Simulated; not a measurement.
# Infrared lines of HBr

HBr, orthorhombic, space group Cmc2₁ (No. 36); a = 5.964 Å, b = 4.981 Å and c = 5.040 Å. Zone-centre modes computed with LDA by linear response (a plane-wave cutoff of 420 eV and 6 × 6 × 6 k-points), at the computed lattice constants. Each line is drawn with a width of 10 cm⁻¹, chosen for the plot; the lines are those of transverse modes, and the longitudinal ones of polar modes lie higher.

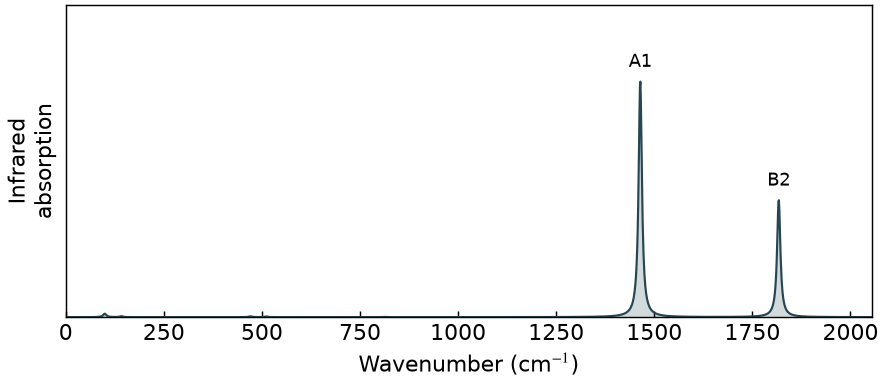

**At which wavenumber is the strongest infrared line?** 1464.2 cm⁻¹.

**How many lines does the infrared spectrum show, counting those above 3 % of the strongest?** Two, although there are 9 optical modes at the zone centre.

The run (DFPT phonons, LDA, HBr, 4 atoms, k-mesh 6×6×6, cutoff 420 eV) took 39 s on 2 threads of Intel Xeon 6975P-C (Granite Rapids), shared host.
